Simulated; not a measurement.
# Cl₃F₂HMoO: a spread of methods and bases, part 2 of 2

Gaussian basis; the settings change from run to run.

## Step 7: B97/cc-pVTZ-DK

This run has coordinates scaled by 0.96, a grid of angular degree 23, high accuracy, the search for lower states set to full.

Input file in.yaml:

```yaml
crystal:
  periodic: [false, false, false]
  atoms:
    - {symbol: O, position_ang: [-0.317417, -1.404817, 0.487999]}
    - {symbol: Mo, position_ang: [-0.081466, 0.276694, 0.041542]}
    - {symbol: F, position_ang: [1.084102, 0.555160, 1.332730]}
    - {symbol: F, position_ang: [-1.333723, 0.222978, -1.196284]}
    - {symbol: Cl, position_ang: [0.643008, 2.097827, -0.890292]}
    - {symbol: Cl, position_ang: [-1.586419, 1.090831, 1.373440]}
    - {symbol: Cl, position_ang: [1.453909, -0.700845, -1.297823]}
    - {symbol: H, position_ang: [0.138007, -2.137818, 0.148689]}
basis:
  gaussian: {orbitals: cc-pVTZ-DK, final_grid: {core_spheres: 8, valence_spheres: 7, degree: 23}}
hamiltonian: {xc: {name: B97}}
accuracy: high
scf: {lower_state_search: full}
output: {forces: true}
```

Started as:

```console
$ dft run in.yaml --threads 4 --pin off --events-out ev --progress --plain --max-ram 11315MiB
```

The log of the run:

```text
Functional definition: B97
  name "B97"
  cite "Becke, J. Chem. Phys. 107, 8554 (1997) doi:10.1063/1.475007"
  parameter cx = 0.1943
  parameter cx0 = 0.8094
  parameter cx1 = 0.5073
  parameter cx2 = 0.7481
  parameter css0 = 0.1737
  parameter css1 = 2.3487
  parameter css2 = -2.4868
  parameter cos0 = 0.9454
  parameter cos1 = 0.7471
  parameter cos2 = -4.5961
  exchange = spin_sum(e_x_unif_s*poly(b97_u_x, cx0, cx1, cx2)) + cx*exact_x
  correlation = spin_sum(e_c_pw_same_spin*poly(b97_u_same, css0, css1, css2))
      + integral(e_c_pw_opposite_spin*poly(b97_u_opposite, cos0, cos1, cos2))
4938 factors; integrals over basis functions are off by at most 4.4e-9 eV
mean field evaluation 1: about -155337.8799 eV, gradient 8.2e1 eV
mean field evaluation 2: about -155338.0952 eV, gradient 8.2e1 eV
mean field evaluation 4: about -155345.0758 eV, gradient 4.1e1 eV
mean field evaluation 8: about -155348.0416 eV, gradient 1.7e0 eV
mean field evaluation 16: about -155348.0591 eV, gradient 6.9e-3 eV
mean field evaluation 32: about -155348.0591 eV, gradient 6.3e-8 eV
mean field evaluation 64: about -155337.0556 eV, gradient 1.4e1 eV
mean field evaluation 96: about -155348.0591 eV, gradient 4.8e-4 eV
mean field evaluation 128: about -155348.0591 eV, gradient 6.5e-4 eV
mean field evaluation 160: about -155348.0591 eV, gradient 3.7e-4 eV
mean field -155348.05914047 eV, -5708.9358747160 hartree, gradient 6.3e-8 eV, S^2 0.000000; 5 other end points of the search recorded, 0 dependent functions left out
the calculation of the forces begins
reference -155348.05914477 eV, -5708.9358748739 hartree; 60, 60 occupied and 223, 223 virtual orbitals, 4938 factors
Total energy: -155348.05914477 eV, -5708.9358748739 hartree
Relativity: scalar
Atom 0 at    -0.317417    -1.404817     0.487999 Å, force    -1.498425    -1.932290     1.686332 eV/Å
Atom 1 at    -0.081466     0.276694     0.041542 Å, force     0.080665     0.907923    -0.195830 eV/Å
Atom 2 at     1.084102     0.555160     1.332730 Å, force     2.397918     0.534570     2.671248 eV/Å
Atom 3 at    -1.333723     0.222978    -1.196284 Å, force    -2.586064    -0.150293    -2.541970 eV/Å
Atom 4 at     0.643008     2.097827    -0.890292 Å, force     0.958074     2.538009    -1.249390 eV/Å
Atom 5 at    -1.586419     1.090831     1.373440 Å, force    -2.069086     1.111768     1.832065 eV/Å
Atom 6 at     1.453909    -0.700845    -1.297823 Å, force     1.731241    -1.107970    -1.509670 eV/Å
Atom 7 at     0.138007    -2.137818     0.148689 Å, force     0.985677    -1.901718    -0.692785 eV/Å
Dipole moment:    -0.090846    -0.304077     0.126702 e Å
```

Run time: 1.9 min. Hardware: 4 threads of Arm Neoverse V1, shared host; peak memory 3 GiB.

Largest force 3.629 eV/Å, dipole 1.64 D.

## Step 8: HF/def2-SVPD

Input file in.yaml:

```yaml
crystal:
  periodic: [false, false, false]
  atoms:
    - {symbol: O, position_ang: [-0.330643, -1.463351, 0.508332]}
    - {symbol: Mo, position_ang: [-0.084861, 0.288223, 0.043273]}
    - {symbol: F, position_ang: [1.129273, 0.578292, 1.388260]}
    - {symbol: F, position_ang: [-1.389295, 0.232268, -1.246129]}
    - {symbol: Cl, position_ang: [0.669800, 2.185236, -0.927388]}
    - {symbol: Cl, position_ang: [-1.652520, 1.136282, 1.430667]}
    - {symbol: Cl, position_ang: [1.514488, -0.730047, -1.351899]}
    - {symbol: H, position_ang: [0.143757, -2.226894, 0.154884]}
basis:
  gaussian: {orbitals: def2-SVPD}
hamiltonian: {xc: {name: HF}}
```

Same command.

The log of the run:

```text
Functional definition: HF
  name "HF"
  cite "Fock, Z. Phys. 61, 126 (1930) doi:10.1007/BF01340294"
  parent pbe
  exchange = exact_x
  correlation = 0
2092 factors; their error is unknown
mean field evaluation 1: about -46782.2846 eV, gradient 8.0e1 eV
mean field evaluation 2: about -46749.2437 eV, gradient 1.6e2 eV
mean field evaluation 4: about -46795.7894 eV, gradient 4.3e0 eV
mean field evaluation 8: about -46795.8592 eV, gradient 2.1e-1 eV
mean field evaluation 16: about -46791.1105 eV, gradient 2.3e1 eV
mean field evaluation 32: about -46780.6898 eV, gradient 6.7e1 eV
mean field -46797.25595949 eV, -1719.7674361917 hartree, gradient 7.4e-5 eV, S^2 0.000000; 1 other end points of the search recorded, 0 dependent functions left out
reference -46797.25595949 eV, -1719.7674361917 hartree; 46, 46 occupied and 146, 146 virtual orbitals, 2092 factors
Total energy: -46797.25595949 eV, -1719.7674361917 hartree
```

Wall time 7.5 s (4 threads of Arm Neoverse V1, shared host); peak memory 0.78 GiB.

## Step 9: SPW92/cc-pVTZ-DK

This run has unrestricted orbitals, atoms shaken by 0.03 Å, high accuracy, the search for lower states set to off.

Input file in.yaml:

```yaml
crystal:
  periodic: [false, false, false]
  atoms:
    - {symbol: O, position_ang: [-0.256688, -1.481594, 0.508546]}
    - {symbol: Mo, position_ang: [-0.028271, 0.332761, 0.035630]}
    - {symbol: F, position_ang: [1.116536, 0.575129, 1.362028]}
    - {symbol: F, position_ang: [-1.384805, 0.298018, -1.219919]}
    - {symbol: Cl, position_ang: [0.692852, 2.209914, -0.965566]}
    - {symbol: Cl, position_ang: [-1.663922, 1.132837, 1.423582]}
    - {symbol: Cl, position_ang: [1.527675, -0.703624, -1.373209]}
    - {symbol: H, position_ang: [0.157422, -2.207087, 0.151357]}
basis:
  gaussian: {orbitals: cc-pVTZ-DK}
magnetization: {spin_polarized: true, initial_magnetization: 0}
hamiltonian: {xc: {name: SPW92}}
accuracy: high
scf: {lower_state_search: off}
output: {forces: true}
```

Same command.

The log of the run:

```text
Functional definition: SPW92
  name "SPW92"
  cite "Dirac, Proc. Camb. Phil. Soc. 26, 376 (1930) doi:10.1017/S0305004100016108"
  cite "Slater, Phys. Rev. 81, 385 (1951) doi:10.1103/PhysRev.81.385"
  cite "Perdew & Wang, Phys. Rev. B 45, 13244 (1992) doi:10.1103/PhysRevB.45.13244"
  exchange = slater_x
  correlation = pw_c
these checks for a lower state are left out or cut short: stability, starts, cluster_reference, orbital_swaps, neighbouring_geometries, increment
4889 factors; integrals over basis functions are off by at most 4.5e-9 eV
mean field evaluation 1: about -155050.3543 eV, gradient 6.0e1 eV
mean field evaluation 2: about -154763.5961 eV, gradient 2.6e2 eV
mean field evaluation 4: about -155044.8879 eV, gradient 6.7e1 eV
mean field evaluation 8: about -155061.5690 eV, gradient 3.2e0 eV
mean field evaluation 16: about -155061.6031 eV, gradient 7.0e-3 eV
mean field -155061.60313025 eV, -5698.4088105072 hartree, gradient 9.5e-8 eV, S^2 0.000000; 0 other end points of the search recorded, 0 dependent functions left out
the calculation of the forces begins
reference -155061.60313699 eV, -5698.4088107547 hartree; 60, 60 occupied and 223, 223 virtual orbitals, 4889 factors
Total energy: -155061.60313699 eV, -5698.4088107547 hartree
Relativity: scalar
Atom 0 at    -0.256688    -1.481594     0.508546 Å, force    -2.060983     4.445187     1.475632 eV/Å
Atom 1 at    -0.028271     0.332761     0.035630 Å, force    -1.806924    -1.661437    -1.327266 eV/Å
Atom 2 at     1.116536     0.575129     1.362028 Å, force     1.304637     0.504186     1.508203 eV/Å
Atom 3 at    -1.384805     0.298018    -1.219919 Å, force     0.220538    -0.115735     0.099556 eV/Å
Atom 4 at     0.692852     2.209914    -0.965566 Å, force     0.050236     0.049223     0.124269 eV/Å
Atom 5 at    -1.663922     1.132837     1.423582 Å, force     0.368951    -0.106582    -0.139449 eV/Å
Atom 6 at     1.527675    -0.703624    -1.373209 Å, force    -0.041352     0.101764    -0.016474 eV/Å
Atom 7 at     0.157422    -2.207087     0.151357 Å, force     1.964896    -3.216606    -1.724472 eV/Å
Dipole moment:     0.061530    -0.212789     0.098609 e Å
Checks for a lower state left out: stability, starts, cluster_reference, orbital_swaps, neighbouring_geometries, increment
```

It took 50 s on 4 threads of Arm Neoverse V1, shared host; peak memory 2 GiB.

Largest force 5.117 eV/Å, dipole 1.16 D, ⟨S²⟩ 0.000.

## Step 10: PBEsol/cc-pVTZ-DK

Input file in.yaml:

```yaml
crystal:
  periodic: [false, false, false]
  atoms:
    - {symbol: O, position_ang: [-0.330643, -1.463351, 0.508332]}
    - {symbol: Mo, position_ang: [-0.084861, 0.288223, 0.043273]}
    - {symbol: F, position_ang: [1.129273, 0.578292, 1.388260]}
    - {symbol: F, position_ang: [-1.389295, 0.232268, -1.246129]}
    - {symbol: Cl, position_ang: [0.669800, 2.185236, -0.927388]}
    - {symbol: Cl, position_ang: [-1.652520, 1.136282, 1.430667]}
    - {symbol: Cl, position_ang: [1.514488, -0.730047, -1.351899]}
    - {symbol: H, position_ang: [0.143757, -2.226894, 0.154884]}
basis:
  gaussian: {orbitals: cc-pVTZ-DK}
hamiltonian: {xc: {name: PBEsol}}
```

Launched as before.

The log of the run:

```text
Functional definition: PBEsol
  name "PBEsol"
  cite "Perdew et al., Phys. Rev. Lett. 100, 136406 (2008) doi:10.1103/PhysRevLett.100.136406"
  cite "Perdew, Burke & Ernzerhof, Phys. Rev. Lett. 77, 3865 (1996) doi:10.1103/PhysRevLett.77.3865"
  parent pbesol
  exchange = pbesol_x
  correlation = pbesol_c
1953 factors; their error is unknown
mean field evaluation 1: about -155179.4756 eV, gradient 8.2e1 eV
mean field evaluation 2: about -154928.1668 eV, gradient 3.5e2 eV
mean field evaluation 4: about -155170.0659 eV, gradient 1.0e2 eV
mean field evaluation 8: about -155189.7111 eV, gradient 1.6e0 eV
mean field evaluation 16: about -155189.6418 eV, gradient 3.6e-2 eV
mean field -155189.64180999 eV, -5703.1141451999 hartree, gradient 4.2e-5 eV, S^2 0.000000; 0 other end points of the search recorded, 0 dependent functions left out
reference -155189.64188896 eV, -5703.1141481018 hartree; 60, 60 occupied and 223, 223 virtual orbitals, 1953 factors
Total energy: -155189.64188896 eV, -5703.1141481018 hartree
Relativity: scalar
```

Run time: 8 s. Hardware: 4 threads of Arm Neoverse V1, shared host.

## Step 11: The runs in one table

```
             level  charge  multiplicity  geometry  functions  energy (eV)     time
 r2SCAN0/def2-TZVP       0             1    shaken        250   -46923.166     17 s
  B3LYP5/def2-TZVP       0             3    shaken        250   -46920.798     98 s
r2SCAN/def2-mTZVPP       0             1   relaxed        191   -46922.497     13 s
CAM-B3LYP/def2-SVP       0             1   relaxed        132   -46905.580    3.6 s
   revPBE/def2-SVP       0             3   relaxed        132   -46899.122     19 s
    B97/cc-pVTZ-DK       0             1    scaled        283  -155348.059  1.9 min
      HF/def2-SVPD       0             1   relaxed        192   -46797.256    7.5 s
  SPW92/cc-pVTZ-DK       0             1    shaken        283  -155061.603     50 s
 PBEsol/cc-pVTZ-DK       0             1   relaxed        283  -155189.642      8 s
```

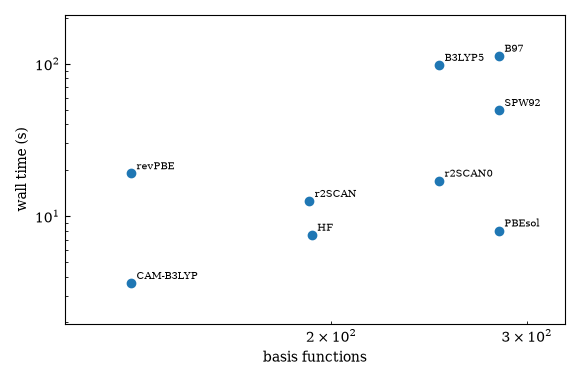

Wall time against the number of basis functions (shared host).

## Step 12: Summary of results

The summary covers parts 1 to 2.

```
                                         quantity                      value
                                             runs                          9
                                         quickest  CAM-B3LYP/def2-SVP, 3.6 s
                                          slowest    B97/cc-pVTZ-DK, 1.9 min
spread of total energies, same state and geometry                108392.4 eV
```

**Reading.** Run time spans a factor of 31, from CAM-B3LYP/def2-SVP to B97/cc-pVTZ-DK. The jobs differ in tasks and options as well as level. Total energies at one charge and spin differ by 108392 eV between levels, so only differences within one level mean anything. Some of these runs are scalar-relativistic and others not, which shifts the totals of all-electron atoms past neon by several eV an atom and more; core potentials, where a basis has them, take the core out of the total altogether. At the PBE0-D4/def2-TZVP geometry and in the same state, the sound runs without point charges leave forces up to 1.07 eV/Å (r2SCAN/def2-mTZVPP), against 5.1 eV/Å where the atoms were moved.
